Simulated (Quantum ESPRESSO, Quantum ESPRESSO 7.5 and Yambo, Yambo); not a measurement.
**Converging GW for GaP (F-43m) in Yambo**

Aim: raise bands and screening cutoff together for GaP (F-43m) and follow gap.

Method: PBE and many-body steps on it, plane waves, in Quantum ESPRESSO 7.5 and Yambo 5.3.0.

## 1. Set-up

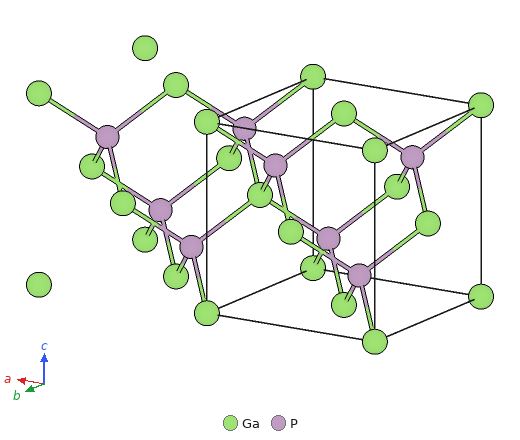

The cell as given, from a free direction (gallium green, phosphorus pink). 2×1×1 cells are drawn. This picture shows the conventional cell, with its axes. Bonds to atoms that aren't drawn are left out. Some periodic images of atoms are drawn too.

The cell and positions come from the Crystallography Open Database and are kept as given unless a step says otherwise.

## 2. Empty states on the mesh, 6×6×6 mesh, 268 bands

This step: Quantum ESPRESSO 7.5; DFT, PBE, plane waves, norm-conserving pseudopotentials.

The sums over transitions need many empty states on a uniform mesh; this step solves for them.

pw.in reads:

```
&control
  calculation = 'nscf'
  prefix = 'x'
  outdir = 'o'
  pseudo_dir = 'pseudo'
/
&system
  ibrav = 0
  nat = 2
  ntyp = 2
  ecutwfc = 72.0
  nbnd = 268
  force_symmorphic = .true.
/
&electrons
  conv_thr = 1e-9
  electron_maxstep = 80
  diago_full_acc = .true.
  diago_thr_init = 5e-6
/
ATOMIC_SPECIES
  Ga 69.723 Ga.upf
  P 30.974 P.upf
CELL_PARAMETERS angstrom
  0.0000000000 2.7252500000 2.7252500000
  2.7252500000 0.0000000000 2.7252500000
  2.7252500000 2.7252500000 0.0000000000
ATOMIC_POSITIONS crystal
  Ga 0.0000000000 0.0000000000 0.0000000000
  P 0.2500000000 0.2500000000 0.2500000000
K_POINTS automatic
  6 6 6 0 0 0
```

Command:

```console
OMP_NUM_THREADS=1 mpirun -n 4 pw.x -nk 4 -in pw.in > pw.out
```

Output:

```text
Program PWSCF v.7.5 starts

     This program is part of the open-source Quantum ESPRESSO suite
     for quantum simulation of materials; please cite
         "P. Giannozzi et al., J. Phys.:Condens. Matter 21 395502 (2009);
         "P. Giannozzi et al., J. Phys.:Condens. Matter 29 465901 (2017);
         "P. Giannozzi et al., J. Chem. Phys. 152 154105 (2020);
     in publications or presentations arising from this work. More details at

     Atomic positions and unit cell read from directory:
     o/x.save/

     Message from routine setup:
[...]
76.9712  79.6905  79.8352  80.8653  80.8653  81.0900  82.4248  83.2170
     [... 22 further rows ...]
   188.2811 188.4097 189.2828 189.2828 189.7690 190.6614 190.6614 190.8924
   193.2193 193.2193 193.7649 194.0649

          k =-0.3536-0.3536 0.3536 (  2824 PWs)   bands (ev):

     [... further k-points ...]

     highest occupied, lowest unoccupied level (ev):     7.6196    9.2722

     XML data file, pseudopotentials, collected wavefunctions

=------------------------------------------------------------------------------=
   JOB DONE.
=------------------------------------------------------------------------------=
```

It took 35 s on 4 MPI ranks of Arm Neoverse V1, shared host; peak memory 0.47 GiB; 2.3 min of CPU time.

This step gave:

| Property | Result |
| --- | --- |
| gap | 1.653 eV |
| k of the valence top | 0, 0, 0 |
| k of the conduction bottom | 0, -0.5, -0.5 |
| least direct gap | 1.817 eV |
| k points computed | 16 |
| lowest point of the top converged band, above the valence top | 183.3216 eV |

On this mesh the gap is 1.653 eV.

The density comes from a self-consistent run that is not shown.

## 3. Conversion and set-up

This step: Yambo 5.3.0; conversion and set-up on PBE, plane waves, norm-conserving pseudopotentials.

The states are converted to the many-body program's format and the q mesh is built.

Command:

```console
(cd o/x.save; p2y > p2y.log; mv SAVE ../..); yambo > setup.log
```

Output:

```text
 Yambo, version 5.3.0

 [02] CORE Variables Setup
 =========================

  [02.01] Unit cells
  ==================

  Cell kind             :  FCC
  Atoms in the cell     :  Ga  P
  number of Ga atoms    :  1
  number of P  atoms    :  1

  List of atomic masses
  Mass of Ga    :  69.72300
  Mass of P     :  30.97400

  List of atomic coordinates    : [cc]
  Ga1       :  0.000000  0.000000  0.000000  order 1
  P1       :  2.574988  2.574988  2.574988  order 2

  Alat factors          :  5.149976  5.149976  5.149976 [a.u.]
  Direct lattice volume :  273.1780 [a.u.]
[...]
Q [ 1]         [rlu]:  0.000000  0.000000  0.000000
 Q [ 2]         [rlu]:  0.25176E-17  0.25176E-17  0.16667
 Q [ 3]         [rlu]:  0.50351E-17  0.50351E-17  0.33333
[...]
Q [ 8]         [rlu]:  0.51853E-17  0.16667     -0.33333
 Q [ 9]         [rlu]: -0.32791E-16  0.16667     -0.16667
 Q [10]         [rlu]:  0.25050E-16  0.33333      0.33333
     [... 4 further rows ...]
 Q [15]         [rlu]:  0.166667  0.333333 -0.333333
 Q [16]         [rlu]:  0.166667 -0.500000 -0.333333

  [03.01] X indexes
  =================

   [03.01.01] Sigma indexes
   ========================

 [06] Game Over & Game summary
```

## 4. 41 bands, 74.8 eV

G0W0 replaces the xc potential by the self-energy, built once from these orbitals. Only a window of levels is corrected, while the sums run over the empty bands that the input names.

This step: G0W0 on PBE, plane waves, norm-conserving pseudopotentials.

gw1.in reads:

```
HF_and_locXC
gw0
dyson
ppa
em1d
rim_cut
RandQpts= 1000000
RandGvec= 1 RL
EXXRLvcs= 72 Ry
VXCRLvcs= 288 Ry
Chimod= "HARTREE"
% BndsRnXp
 1 | 41 |
%
NGsBlkXp= 5.5 Ry
% LongDrXp
 1 | 1 | 1 |
%
% GbndRnge
 1 | 41 |
%
DysSolver= "n"
ExtendOut
PPAPntXp= 27.21138 eV
% QPkrange
 1 | 1 | 8 | 11 |
 13 | 13 | 8 | 11 |
%
```

Command:

```console
OMP_NUM_THREADS=1 mpirun -n 4 yambo -F gw1.in -J gw1 -C gw1 > gw1.log
```

Output:

```text
 Yambo, version 5.3.0

 [02] CORE Variables Setup
 =========================

  [... cell, symmetries and grids as in the set-up ...]

  [02.05] Energies & Occupations
  ==============================

  [X] === General ===
  [X] Electronic Temperature                        :  0.000000  0.000000 [eV K]
  [X] Bosonic    Temperature                        :  0.000000  0.000000 [eV K]
  [X] Finite Temperature mode                       : no
  [X] El. density                                   :  0.44466E+24 [cm-3]
  [X] Fermi Level                                   :  7.619618 [eV]

  [X] === Gaps and Widths ===
  [X] Conduction Band Min                           :  1.652582 [eV]
  [X] Valence Band Max                              :  0.000000 [eV]
  [X] Filled Bands                                  :   9
  [X] Empty Bands                                   :   10  268
  [X] Direct Gap                                    :  1.816923 [eV]
  [X] Direct Gap localized at k                     :  1
  [X] Indirect Gap                                  :  1.652582 [eV]
  [X] Indirect Gap between kpts                     :   1  13
  [X] Last valence band width                       :  3.261558 [eV]
  [X] 1st conduction band width                     :  2.254772 [eV]

 [03] Transferred momenta grid and indexing
 ==========================================

 IBZ Q-points                                      :  16
 BZ  Q-points                                      :  216

 K/Q-points units:
 rlu = crystal or reduced units; cc = cartesian coordinates; iku = interal k-units

 Q [ 1]         [rlu]:  0.000000  0.000000  0.000000
 Q [ 2]         [rlu]:  0.25176E-17  0.25176E-17  0.16667
 Q [ 3]         [rlu]:  0.50351E-17  0.50351E-17  0.33333
 Q [ 4]         [rlu]:  0.51853E-17  0.51853E-17 -0.50000
 Q [ 5]         [rlu]:  0.12525E-16  0.16667      0.16667
 Q [ 6]         [rlu]:  0.25267E-16  0.16667      0.33333
 Q [ 7]         [rlu]: -0.26970E-17  0.16667      0.50000
 Q [ 8]         [rlu]:  0.51853E-17  0.16667     -0.33333
 Q [ 9]         [rlu]: -0.32791E-16  0.16667     -0.16667
 Q [10]         [rlu]:  0.25050E-16  0.33333      0.33333
     [... 4 further rows ...]
 Q [15]         [rlu]:  0.166667  0.333333 -0.333333
 Q [16]         [rlu]:  0.166667 -0.500000 -0.333333

 [04] Coloumb potential Random Integration (RIM)
 ===============================================

  [04.01] RIM initialization
  ==========================

  * Diagonal components only detected *

  8 x (sBL volume)        :  0.033630 [a.u.]
  sBZ random points       :  1000000
  Points outside the sBZ  :   7968281
  RL volume               :  0.908017 [a.u.]
  Integrated volume       :  0.911631 [a.u.]

  [04.02] RIM integrals
  =====================

  Gamma point sphere radius             :  0.058550 [a.u.]
  Points outside the sphere             :   800476
  [Int_sBZ(q=0) 1/q^2]*(Vol_sBZ)^(-1/3) =:  7.776341
                                 should be <:  7.795600

  Summary of Coulomb integrals for non-metallic bands |Q|[au] RIM/Bare

  Q [1] 0.100000E-4 0.997530 * Q [2] 0.176098 1.068480
  Q [5] 0.203340 1.068537 * Q [9] 0.287567 1.030488
  Q [6] 0.337202 1.023143 * Q [3] 0.352196 1.020326
  Q [10] 0.406681 1.017560 * Q [8] 0.443170 1.014854
  Q [14] 0.454683 1.014341 * Q [7] 0.498080 1.012352
  Q [11] 0.528294 1.011710 * Q [4] 0.528294 1.011454
  Q [12] 0.575133 1.010544 * Q [15] 0.601489 1.009943
  Q [13] 0.610021 1.009481 * Q [16] 0.643018 1.008827

 [WARNING] [Xp] User bands 1-41 break level degeneracy

 [05] Dipoles
 ============

  [05.01] Setup: observables and procedures
  =========================================

 [06] Dynamic Dielectric Matrix (PPA)
 ====================================

 [WR./gw1//ndb.pp]---------------------------------------------------------------
  Brillouin Zone Q/K grids (IBZ/BZ)                :   16  216   16  216
  RL vectors                                       :   3647 [WF]
  Coulomb cutoff potential                         : none
  Electronic Temperature                           :  0.000000 [K]
  Bosonic    Temperature                           :  0.000000 [K]
  PPA    diel. fun.  energies                      : Perdew, Burke & Ernzerhof(X)+Perdew, Burke & Ernzerhof(C)
  wavefunctions                                    : Perdew, Burke & Ernzerhof(X)+Perdew, Burke & Ernzerhof(C)
  Global Gauge                                     : length
  X matrix size                                    :   89
  X band range                                     :    1   41
  X e/h energy range                               : -1.000000 -1.000000 [eV]
  X Time ordering                                  : R
  X Hxc Kernel                                     : HARTREE
  X Drude frequency                                :  0.000000  0.000000
  X poles                                          :  100.0000 [o/o]
  RL vectors in the sum                            :   3647
  [r,Vnl] included                                 : yes
  Field direction                                  :  0.577350E-5  0.577350E-5  0.577350E-5
  BZ energy Double Grid                            : no
  BZ energy DbGd points                            : 0
  BZ Q point size factor                           : -1.000000
  X Optical Averaged directions                    : none

 [07] Local Exchange-Correlation + Non-Local Fock
 ================================================

 [VXC] Plane waves :  22419
 [EXS] Plane waves :  2837

 QP @ state[ 1 ] K range:  1  1
 QP @ state[ 1 ] b range:   8  11
 QP @ state[ 2 ] K range:  13  13
 QP @ state[ 2 ] b range:   8  11

 [xc] Functional : Perdew, Burke & Ernzerhof(X)+Perdew, Burke & Ernzerhof(C)
 [xc] LIBXC used to calculate xc functional
  PP Number of Atomic Species                      :  2
  NLCC RL compoments                               :  22419
  PP Number of Atomic Species                      :  2
  NLCC RL compoments                               :  22419

 [xc] E_xc :  -10.80444 [Ha]
      E_xc :  -21.60888 [Ry]

  Local XC kind (lXC) : Perdew, Burke & Ernzerhof(X)+Perdew, Burke & Ernzerhof(C)
  Non-Local XC kind (nlXC) : Hartree-Fock

  Corrections @ K [1] :  [eV]
 <8|nlXC|8> = -14.39071  0.11463E-16 <8|lXC|8> = -12.82108  0.70806E-16
 <9|nlXC|9> = -14.39072 -0.19389E-17 <9|lXC|9> = -12.82108  0.000000
 <10|nlXC|10> = -8.269671 -0.21756E-17 <10|lXC|10> = -12.31178  0.000000
 <11|nlXC|11> = -6.935920  0.25130E-18 <11|lXC|11> = -10.87053 -0.28323E-15

  Corrections @ K [13] :  [eV]
 <8|nlXC|8> = -14.58555  0.92692E-18 <8|lXC|8> = -11.50137 -0.47204E-16
 <9|nlXC|9> = -14.58554 -0.81921E-17 <9|lXC|9> = -11.50137 -0.47204E-16
 <10|nlXC|10> = -5.692731 -0.13152E-17 <10|lXC|10> = -9.381860  0.10031E-15
 <11|nlXC|11> = -6.588212 -0.23024E-17 <11|lXC|11> = -10.53001  0.19914E-16

 [08] Dyson equation: Newton solver
 ==================================

  [08.01] G0W0 (W PPA)
  ====================

  [  GW  ] Bands range     :    1   41
  [GW/PPA] G damping       :  0.100000 [eV]

  QP @ state[ 1 ] K range:  1  1
  QP @ state[ 1 ] b range:   8  11
  QP @ state[ 2 ] K range:  13  13
  QP @ state[ 2 ] b range:   8  11

   Sc/G bands                                       :    1   41
   Sc/G damping                                     :  0.100000 ev
   Sc bands terminator                              : no
   Sx RL components                                 :  2837

   QP @ state[ 1 ] K range                          :  1  1
   QP @ state[ 1 ] b range                          :   8  11
   QP @ state[ 2 ] K range                          :  13  13
   QP @ state[ 2 ] b range                          :   8  11
   GF energies kind                                 : Perdew, Burke & Ernzerhof(X)+Perdew, Burke & Ernzerhof(C)
   GF WF`s kind                                     : Perdew, Burke & Ernzerhof(X)+Perdew, Burke & Ernzerhof(C)
   Xs energies kind                                 : Perdew, Burke & Ernzerhof(X)+Perdew, Burke & Ernzerhof(C)
   Xs WF`s kind                                     : Perdew, Burke & Ernzerhof(X)+Perdew, Burke & Ernzerhof(C)

 [11] Game Over & Game summary
```

Numbers from this step:

```
G0W0 gap on the points computed              : 2.039 eV
starting gap on the mesh                     : 1.653 eV
k of the valence top                         : 0, 0, 0
k of the conduction bottom                   : 0, -0.5, -0.5
least direct G0W0 gap on the computed points : 2.390 eV
Z at the valence top                         : 0.7858
Z at the conduction bottom                   : 0.8086
```

The gap on the mesh goes from 1.65 eV to 2.04 eV, a correction of +0.39 eV.

(Continued in part 2 of 2.)

[Paths, hosts, dates, memory and timing lines, banners, echoed tables and standing remarks are left out of the program output.]

[Logs are printed without paths, hosts, clocks, repeated set-up lines and the standing remarks that a program may print on its own settings, such as how far it seeks lower states.]

[Runs of the session that timed out or met a known fault of the program may be left out.]

[Hosts, paths, dates, database ids (printed as entryN), source tags and the programs' standing remarks are cut or masked in the printed files.]
